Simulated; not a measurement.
Consider GdSi2Ni2, space group I4/mmm.

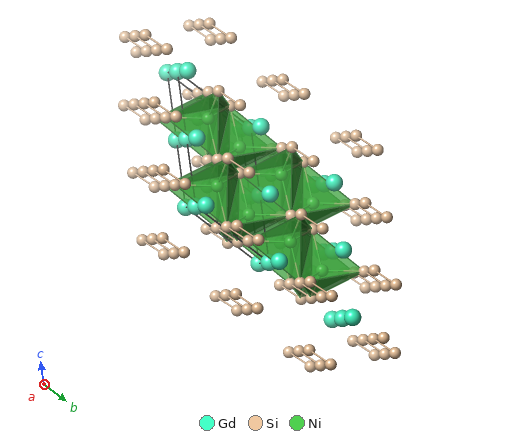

The structure (gadolinium teal, silicon light orange, nickel green). 2×2×1 cells are drawn. Some periodic images of atoms are drawn too.

It takes space group I4/mmm (No. 139, tetragonal). Conventional cell: a = 3.969 Å, b = 3.969 Å, c = 9.531 Å, α = 90.00°, β = 90.00°, γ = 90.00°. Nearest to Gd lie 10 Si at 3.06 to 3.54 Å and 8 Ni at 3.10 Å. Si has 4 Ni at 2.30 Å and 1 Si at 2.45 Å and 5 Gd at 3.06 to 3.54 Å nearest. Ni has 4 Si at 2.30 Å and 4 Ni at 2.81 Å and 4 Gd at 3.10 Å nearest. Farther neighbours are not listed.

```xyz
10
Lattice="-1.9845 1.9845 4.7653 1.9845 -1.9845 4.7653 3.9690 3.9690 -9.5306" Properties=species:S:1:pos:R:3 pbc="T T T"
Gd    0.0000    0.0000    0.0000
Gd    1.9845    1.9845   -4.7653
Si    0.0000    0.0000    5.9925
Si    1.9845    1.9845    1.2272
Si    0.0000    0.0000    3.5382
Si    1.9845    1.9845   -1.2272
Ni    1.9845    0.0000    2.3827
Ni    3.9690    1.9845   -2.3827
Ni    0.0000    1.9845    2.3827
Ni    1.9845    3.9690   -2.3827
```

Computed with an electronic-structure code: PBEsol with U = 6 eV on Gd f; plane-wave spin-polarised DFT, collinear, default PAW files, self-consistent single point. Run with cutoff 420 eV, 16×16×8 k-mesh, Fermi-Dirac occupations, smearing width 0.1 eV, search for lower states off, initial order antiferro q=(0,0,1/2) +-+--+, supercell matrix ([1, 0, 0], [0, 1, 0], [0, 0, 2]), start orbitals atoms, PAW set soft 2, starting moments 7 -7 0 0 0 0 1 -1 -1 1 μB. Functional: PBEsol with U = 6 eV on Gd f. The cell is a computed entry of a database, at its computed volume; whether it is the phase that this substance takes at low temperature was not checked, so the results belong to this structure alone. The program's own search for lower states was off in the run that this rests on. The 4f shell is half filled, so it carries no orbital moment to first order.

Q: Predict the site moment.

By Hund's rule a half-filled 4f shell holds seven parallel spins, so Gd carries about 7 μB. Opposed moments of equal size cancel, so the cell has no net moment. Symmetry leaves 3 kinds of site among the 10 atoms, and equivalent atoms carry values of equal size. Of the site moment by atom, the largest in size is 7.08 μB, on Gd1.

Site moment by atom:

```csv
atom,site moment (μB)
Gd1,7.08
Gd2,-7.08
Si3,0.00
Si4,0.00
Si5,0.00
Si6,0.00
Ni7,0.00
Ni8,0.00
Ni9,0.00
Ni10,0.00
```

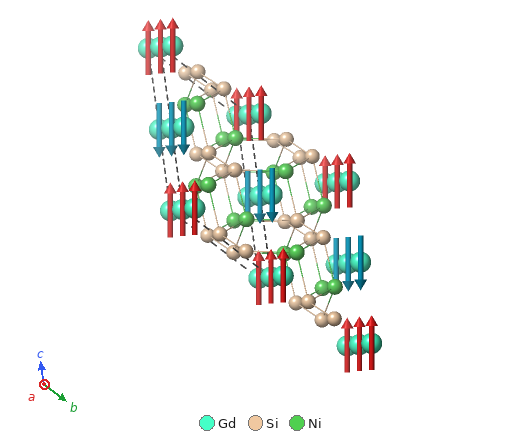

Site moment as arrows, the longest 7.08 μB. Up and down stand for the sign. Arrows give size and sign along the axis of quantisation, drawn up and down the page. The two directions have two colours. 2×2×1 cells are drawn.

The run (SCF, PBEsol+U, spin-polarised, GdSi2Ni2, 10 atoms, k-mesh 16×16×8, cutoff 420 eV) took 7 min on 4 threads of Arm Neoverse V2, shared host.

[Logs and program files are shortened in this print: banners, set-up blocks, solver, clock and traceback lines can be left out without a mark of their own.]

[Logs are printed without paths, hosts, clocks, repeated set-up lines and the standing remarks that a program may print on its own settings, such as how far it seeks lower states.]

[Hosts, paths, dates, database ids (printed as entryN), source tags and the programs' standing remarks are cut or masked in the printed files.]

[Where a cell is said to come from a database of computed structures, the database is the Materials Project.]
